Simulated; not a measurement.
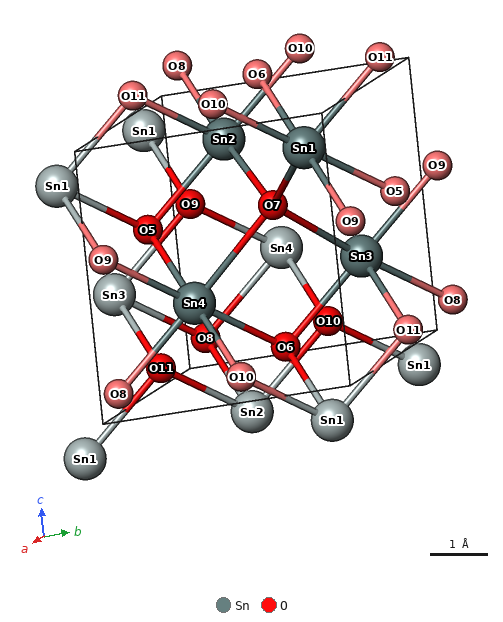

*The structure (ball-and-stick view of the cell of the calculation, seen slightly off an axis; neighbours outside the cell are drawn fainter; atoms are numbered from 1 in the order of the input).*

**Sn$_{4}$O$_{7}$ (charge +2): single-point calculation**

Sn$_{4}$O$_{7}$ (defect cell, 11 atoms in the cell, total charge +2), computed with DFT PBEsol+D3(BJ), scalar-relativistic, plane waves, PAW, no spin polarisation.

The structure derives from a Materials Project entry. Figures and captions count atoms from 1; the log counts them from 0 in places.

What the program printed:
```
Engine: dft, aarch64-unknown-linux-gnu
Pseudopotentials: kind: paw
Pseudopotential: Sn, paw, valence charge 14, recommended cutoff 420 eV (normal), Sn.paw
Pseudopotential: O, paw, valence charge 6, recommended cutoff 420 eV (normal), O.paw
Functional definition: PBEsol
  exchange = pbesol_x
  correlation = pbesol_c
Crystal: 11 atoms, lattice volume = 147.254 Å³
Basis set: ecut = 420 eV, 2893 PW (Γ), exchange–correlation on 80×80×80 points (8 copies of the dense FFT grid, shifted against one another)
Bands: 59, of which v1, the nominal top of the filled ones, is band 48 counted from 1 (47 counted from 0)
Symmetry: 2 space group operations
Space group: Cm (ITA 8), of the structure as read, at distance tolerance 5.3e-5 Å
k-points: 68 of 216 (time reversal used)
Non-local potential: Sn, projectors of the file, l = 0: 2, l = 1: 2, l = 2: 2, l = 3: 2
Non-local potential: O, projectors of the file, l = 0: 2, l = 1: 2, l = 2: 1
PAW form: soft (Blöchl's): semilocal exchange-correlation on the pseudo side does not see the compensation charge
PAW frozen core: Sn, regenerated for the run's functional, and the local potential with it (the file was generated under x = pbe(κ = 0.804, μ = 0.2195149727645171), c = pbe(β = 0.06672455060314922))
PAW frozen core: O, regenerated for the run's functional, and the local potential with it (the file was generated under x = pbe(κ = 0.804, μ = 0.2195149727645171), c = pbe(β = 0.06672455060314922))
PAW one-centre angular grid: Sn, 590 points (default); XC on 64 Gauss nodes
PAW one-centre angular grid: O, 110 points (default); XC on 64 Gauss nodes
Initial density: superposition of atomic densities (neutral atoms scaled as one to the charged cell's electrons: chi_scale 0, normalization atom), corrected by the library's trained network
Initial wavefunctions: pseudopotential atomic-orbital guess
Functional: x = pbesol(κ = 0.804, μ = 0.12345679012345678), c = pbesol(β = 0.046)
SCF iter   1: F=—  HF=-27743.639383 eV  |F-HF|=—  |Δ(HF+E_count)|=         —  Δρ=4.70e-2  dr2=4.91e0  ethr=1.77e-3  ⟨swp⟩=5.7  Hψ=15789  notcnv=0  defer=91
preconditioner: auto → LDOS  [metal: Δε(μ)=0.017 eV  Ē_g=18.693 eV  σ=0.050 eV  W_gap=0.18  n_scr=50 (ndim 8)  ℏωp=30.0 eV  f_vac=0.051  D(μ)=1.58/eV (n_scr^D=6)  β→1.0]
SCF iter   2: F=—  HF=-27744.189991 eV  |F-HF|=—  |Δ(HF+E_count)|=   5.51e-1  Δρ=9.50e-2  dr2=2.11e1  ethr=1.77e-3  ⟨swp⟩=3.9  Hψ=8653  notcnv=0  defer=419  recentre
SCF iter   3: F=—  HF=-27741.927446 eV  |F-HF|=—  |Δ(HF+E_count)|=    2.26e0  Δρ=1.79e-2  dr2=7.66e-1  ethr=1.77e-3  ⟨swp⟩=3.8  Hψ=7952  notcnv=0  defer=418
SCF iter   4: F=—  HF=-27741.725336 eV  |F-HF|=—  |Δ(HF+E_count)|=   2.02e-1  Δρ=9.37e-3  dr2=1.39e-1  ethr=7.98e-4  ⟨swp⟩=3.2  Hψ=8180  notcnv=0  defer=423
SCF iter   5: F=—  HF=-27741.703594 eV  |F-HF|=—  |Δ(HF+E_count)|=   2.17e-2  Δρ=3.80e-3  dr2=2.81e-2  ethr=1.44e-4  ⟨swp⟩=2.0  Hψ=5438  notcnv=0  defer=423
SCF iter   6: F=—  HF=-27741.699866 eV  |F-HF|=—  |Δ(HF+E_count)|=   3.73e-3  Δρ=9.40e-4  dr2=1.56e-3  ethr=2.93e-5  ⟨swp⟩=2.0  Hψ=4597  notcnv=0  defer=423
SCF iter   7: F=—  HF=-27741.699700 eV  |F-HF|=—  |Δ(HF+E_count)|=   1.66e-4  Δρ=2.68e-4  dr2=8.40e-5  ethr=1.63e-6  ⟨swp⟩=2.0  Hψ=4835  notcnv=0  defer=423
SCF iter   8: F=—  HF=-27741.699690 eV  |F-HF|=—  |Δ(HF+E_count)|=   9.43e-6  Δρ=9.67e-5  dr2=1.70e-5  ethr=8.75e-8  ⟨swp⟩=2.5  Hψ=7442  notcnv=0  defer=423
SCF iter   9: F=—  HF=-27741.699688 eV  |F-HF|=—  |Δ(HF+E_count)|=   2.39e-6  Δρ=3.56e-5  dr2=1.54e-6  ethr=1.77e-8  ⟨swp⟩=2.8  Hψ=6811  notcnv=0  defer=423
SCF iter  10: F=-27741.699688 eV  HF=-27741.699688 eV  |F-HF|=9.82e-11  |Δ(HF+E_count)|=   7.69e-9  Δρ=9.56e-6  dr2=9.17e-8  ethr=1.04e-10  ⟨swp⟩=16.4  Hψ=33819  notcnv=0
SCF 1 converged in 10 iterations: F = -27741.699688 eV  dr2 = 9.17e-8
  greatest PAW one-centre occupation: 0.996 electrons in one spin orbital (limit 2), on the Sn atom at site 3 (counted from 0), in its partial waves of l = 2
```

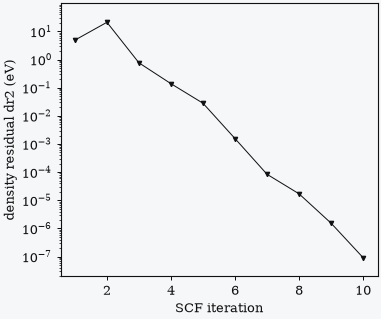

*Convergence of the self-consistent field: density residual dr2 against the SCF iteration.*

The residual comes down, with one marked jump up, by a factor of about 4, at step 2.

```
SCF converged after 10 iterations
Free energy (F): -27741.699688 eV
Harris-Foulkes:  -27741.699688 eV  (|F-HF|=9.82e-11)
Internal energy: -27741.699314 eV  (E = F + TS)
E sigma→0 (E₀):  -27741.699501 eV
Entropy (-TS):   -0.000374 eV (-0.034 meV/atom)
Fermi energy:    8.346426 eV
--- Per-component energies (eV) ---
  E_band       = -356.302071
  E_kinetic    = 1939.903646
  E_local      = -5944.164053  (includes V_loc(G=0)·N_el)
  E_nonlocal   = 222.241625
  E_hartree    = 3073.586564
  E_xc         = -1994.870909
  E_vxc        = -1003.378164  (∫ρ·V_xc dr)
  E_paw        = -17356.515837  (= ΣΔE_a)
  E_vpaw       = -1718.097650  (= ΣTr[D̂ρ^β])
  E_aug_tail   = 0.016330  (compensation charges beyond the density's cutoff)
  E_ewald      = -7681.180017
  E_disp       = -2.103039  (pairwise vdW)
  E_core_change = 1.386374  (= ΣΔE_core)
  E_smearing   = -0.000374  (= −TS)
  E_closure    = -0.000000  (closes the sum)
  E_deformation_potential = 33.359823  (in the stress; not in F)
  Σ components = -27741.699688   (vs F -27741.699688, Δ=0.00e0)
--- Forces (eV/Å), atoms counted from 1 ---
  atom   1  Sn    -2.02907050    -1.17148440     0.84686567
  atom   2  Sn     2.24799075    -0.89976682     1.83784479
  atom   3  Sn     0.34477445     2.39670051     1.83784479
  atom   4  Sn    -0.48287661    -0.27878894    -0.40188251
  atom   5  O     -1.22810170     0.54516867     0.31375626
  atom   6  O     -0.14192094    -1.33615160     0.31375626
  atom   7  O      0.18182659     0.10497763    -3.38835668
  atom   8  O     -0.07508967    -0.04335304    -0.08438626
  atom   9  O      1.20757976    -0.66158965    -0.50086911
  atom  10  O      0.03083644     1.37658957    -0.50086911
  atom  11  O     -0.05598803    -0.03232471    -0.27376632
  max |Σ_I F_I| component: 6.22e-5 eV/Å
--- Stress (GPa, compression-positive) ---
        3.565880      -0.222653       0.776644
       -0.222653       3.822978       0.448395
        0.776647       0.448397      -9.872297
  P = ⅓ Tr σ = -0.8278 GPa (-8.278 kbar)
--- Band table (eV; the first three rows and the last of 68) ---
  k-point 0: bands = ["-12.6245", "-12.5364", "-12.2655", "-11.8931", "-11.7939", "-11.7908", "-11.7078", "-11.6812", "-11.6764", "-11.6229", "-11.6077", "-11.5717", "-11.5577", "-11.5188", "-11.5063", "-11.3704", "-11.3205", "-11.1864", "-11.1647", "-11.1419", "-9.9862", "-9.2760", "-8.9297", "-7.9074", "-7.2553", "-7.0524", "-6.8290", "1.1765", "1.4602", "1.7974", "3.0995", "3.4638", "3.5019", "3.7363", "4.6861", "4.9550", "5.5499", "6.7112", "6.7666", "6.9098", "7.1007", "7.1388", "7.4140", "7.5342", "7.7147", "7.7660", "8.1627", "8.2947", "8.4500", "11.5111", "11.6201", "12.1750", "13.3410", "14.0424", "14.3673", "15.2492", "16.3251", "16.4803", "17.3097"]
  k-point 1: bands = ["-12.5820", "-12.4998", "-12.2475", "-11.8811", "-11.8125", "-11.7825", "-11.7123", "-11.6786", "-11.6739", "-11.6455", "-11.6149", "-11.5892", "-11.5596", "-11.5364", "-11.5156", "-11.4286", "-11.3475", "-11.1966", "-11.1754", "-11.1469", "-9.9346", "-9.2622", "-8.8065", "-7.9097", "-7.2889", "-7.1266", "-6.8826", "1.2601", "1.5021", "1.9079", "3.2225", "3.4712", "3.6662", "3.7761", "4.6895", "4.8467", "5.5134", "6.4362", "6.6332", "6.7961", "7.0675", "7.1259", "7.3065", "7.4911", "7.6952", "7.8501", "8.0838", "8.2310", "8.4350", "11.2763", "11.8832", "12.2881", "13.5436", "14.2246", "14.6514", "15.2535", "16.2663", "16.6685", "17.3407"]
  k-point 2: bands = ["-12.4770", "-12.4012", "-12.2082", "-11.9411", "-11.8218", "-11.7704", "-11.7327", "-11.6909", "-11.6787", "-11.6693", "-11.6411", "-11.6268", "-11.5880", "-11.5490", "-11.5261", "-11.5093", "-11.3941", "-11.2168", "-11.1897", "-11.1541", "-9.8122", "-9.2755", "-8.5196", "-7.9066", "-7.3835", "-7.2749", "-7.0039", "1.4379", "1.5809", "2.1433", "3.4577", "3.6163", "3.7572", "4.0594", "4.5997", "4.8765", "5.5519", "5.7450", "6.2777", "6.4607", "6.7225", "6.9844", "7.2719", "7.4939", "7.6405", "7.7815", "8.1862", "8.2331", "8.5222", "10.9038", "12.0406", "12.6442", "13.9755", "14.5583", "15.3078", "15.5306", "16.0011", "16.8488", "17.2568"]
  k-point 67: bands = ["-12.6341", "-12.5361", "-12.2675", "-11.9047", "-11.7964", "-11.7913", "-11.7082", "-11.6796", "-11.6793", "-11.6294", "-11.6103", "-11.5746", "-11.5631", "-11.5263", "-11.5060", "-11.3731", "-11.3266", "-11.1902", "-11.1630", "-11.1411", "-9.5625", "-9.1635", "-8.9924", "-7.9115", "-7.4843", "-7.2656", "-7.2064", "1.4988", "2.0750", "2.5023", "3.1327", "3.9913", "4.1725", "4.2233", "5.2012", "5.3245", "5.6773", "5.8942", "5.9907", "6.0460", "6.6616", "6.7702", "6.8167", "6.8441", "6.9154", "6.9456", "7.3473", "7.6423", "9.4448", "11.5535", "11.5889", "12.7292", "13.5120", "14.6029", "15.4339", "16.1222", "16.5589", "17.1283", "17.9481"]
```

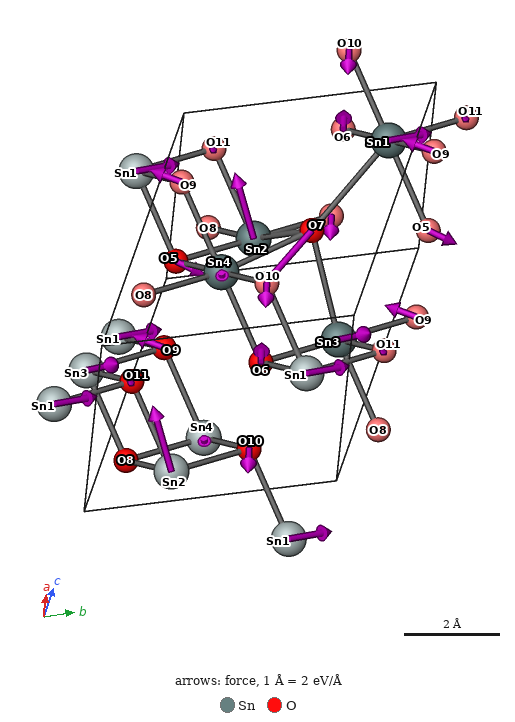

*Forces on the atoms as pink arrows (ball-and-stick view of the cell of the calculation, seen at an oblique angle; neighbours outside the cell are drawn fainter; atoms are numbered from 1 in the order of the input); the smallest are left out.*

The largest act on O7 (3.39 eV/Å); Sn2, Sn3 (3.04 eV/Å); Sn1 (2.49 eV/Å); O9, O10 (1.47 eV/Å), among others. The geometry is not a stationary point of this energy.

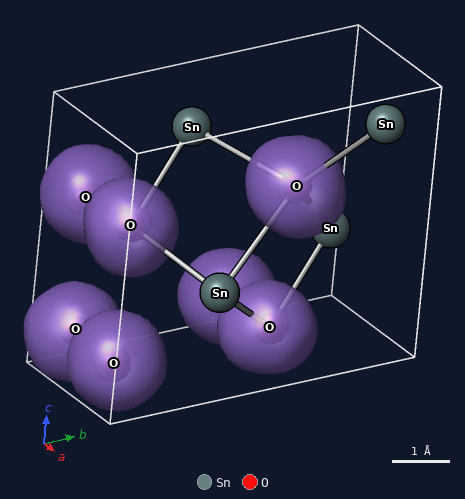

*Isosurface of the electron localisation function at 0.65 (purple), seen slightly off an axis. Only the valence region is drawn (cores and ρ < 0.01 e/Å³ removed). Sticks mark near contacts. The outline is the calculation cell.*

Profiles from the grid: Sn–O (2.10 Å): the ELF is about 0.25 at the midpoint. Sn–O (2.32 Å): the ELF is about 0.25 at the midpoint. Core electrons are frozen (PAW), so the fields are smoothed inside the atomic spheres.

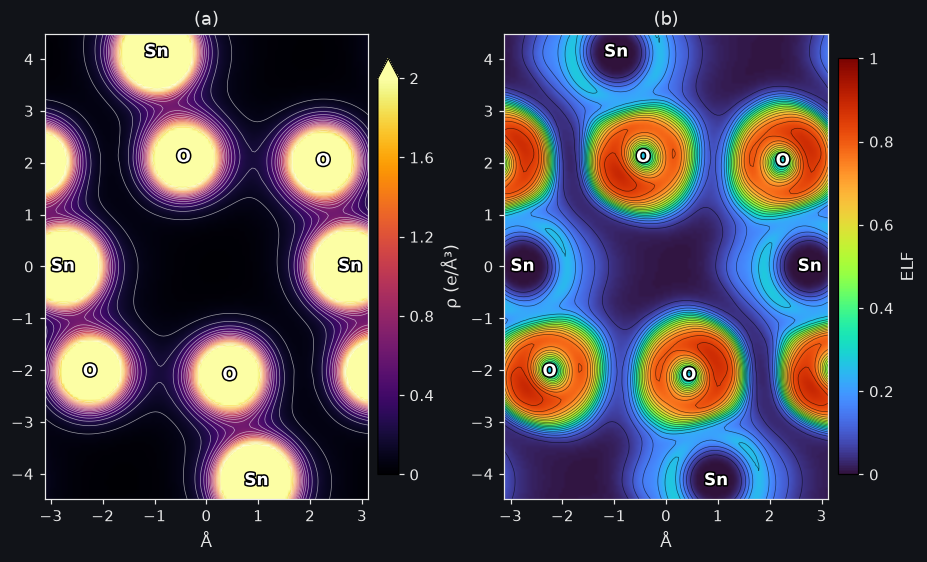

*(a) valence electron density; (b) ELF on the (011̄) plane of the calculation cell.*

Sn–O (2.10 Å): ρ at the midpoint is about 0.63 e/Å³; the ELF is about 0.25 at the midpoint. Away from the nuclei the density in this plane falls to 0.01 e/Å³ at its lowest.

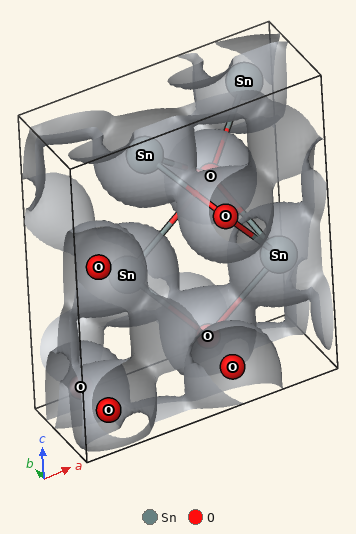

*Isosurface of the valence charge density (pseudo) at 0.5 e/Å³ (grey), seen slightly off an axis. Sticks mark near contacts. The outline is the calculation cell.*

At this value the density is joined into sheets; it holds about 80 % of the electrons treated as valence (semicore included). It is pinched off along the Sn–O (2.32 Å) and Sn–O (2.43 Å) contacts. On the grid the lowest density along these lines, outside the cores, is 0.63 e/Å³ (Sn–O, 2.10 Å), 0.41 e/Å³ (Sn–O, 2.32 Å) and 0.33 e/Å³ (Sn–O, 2.43 Å).

This output came from the following input.

Input:
```yaml
crystal:
  lattice:
    - [3.2156683686, 1.8565669983, 4.110868686]
    - [-3.2156683686, 1.8565669983, 4.110868686]
    - [0.0, -3.7131339965, 4.110868686]
  atoms:
    - { symbol: Sn, position: [0.8647871667, 0.8647871667, 0.8647871667] }
    - { symbol: Sn, position: [0.3647871667, 0.3647871667, 0.8647871667] }
    - { symbol: Sn, position: [0.3647871667, 0.8647871667, 0.3647871667] }
    - { symbol: Sn, position: [0.8647871667, 0.3647871667, 0.3647871667] }
    - { symbol: O, position: [0.6190548989, 0.1190548989, 0.6190548989] }
    - { symbol: O, position: [0.6190548989, 0.6190548989, 0.1190548989] }
    - { symbol: O, position: [0.6702079585, 0.6453752155, 0.6453752155] }
    - { symbol: O, position: [0.1190548989, 0.1190548989, 0.1190548989] }
    - { symbol: O, position: [0.1105194344, 0.1105194344, 0.6105194344] }
    - { symbol: O, position: [0.1105194344, 0.6105194344, 0.1105194344] }
    - { symbol: O, position: [0.6105194344, 0.1105194344, 0.1105194344] }
total_charge: 2
basis:
  ecutwfc: 420
kpoints:
  mp_grid: { grid: [6, 6, 6] }
hamiltonian:
  xc: pbesol
  pseudopotentials: { kind: paw }
  dispersion: d3bj
scf:
  occupations: { method: gaussian, width: 0.05 }
output:
  forces: true
  stress: true
  eigenvalues: true
  write_density: true
  write_potential: true
  elf: true
  volumetric_format: npy
```

Launch command:
```bash
dft run input.yaml --threads 4 --pin off --max-ram 8192MiB --backend cpu --events-out ev --progress --plain --runs-dir out
```

Key numbers:

| quantity | value |
| --- | --- |
| outcome | converged |
| electrons treated | 96 |
| free energy | −27741.6997 eV |
| Fermi energy | 8.346 eV |
| gap on the k-point mesh | 0.12 eV |
| pressure | −0.83 GPa |
| largest force (length of the vector) | 3.395 eV/Å |
| hardware | 4 threads of Arm Neoverse N1, 98 GiB of memory available, shared host |
| wall time | 46 s (CPU time 3 min) |
| peak memory | 0.74 GiB |
